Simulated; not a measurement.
# Relaxation around C on the S site in ZnS

C on the S site in ZnS, a crystal with space group F4̄3m: charge state −1, in a supercell of 54 atoms whose total spin moment was set to 1 μB. The atoms were relaxed with r²SCAN.

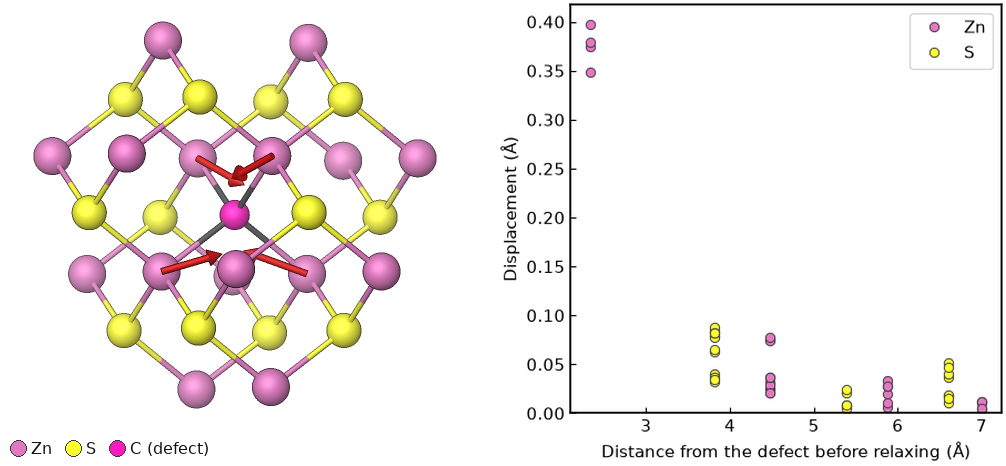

Left: the surroundings of the defect before relaxing, with arrows 4 times as long as the displacements. Right: how far each other atom moves.

The nearest neighbours of the C atom are four Zn. Their distance from it shrinks from 2.33 to 2.00 Å on average. The largest displacement of another atom is 0.40 Å; beyond 5.7 Å, half the shortest distance between a defect and its periodic image, no atom moves by more than 0.06 Å.

The run (relaxation of atoms, r2SCAN, spin-polarised, Zn27CS26, 54 atoms, charge -1, k-mesh 1×1×1, cutoff 500 eV) took 17 min on 4 threads of Arm Neoverse V1, shared host.
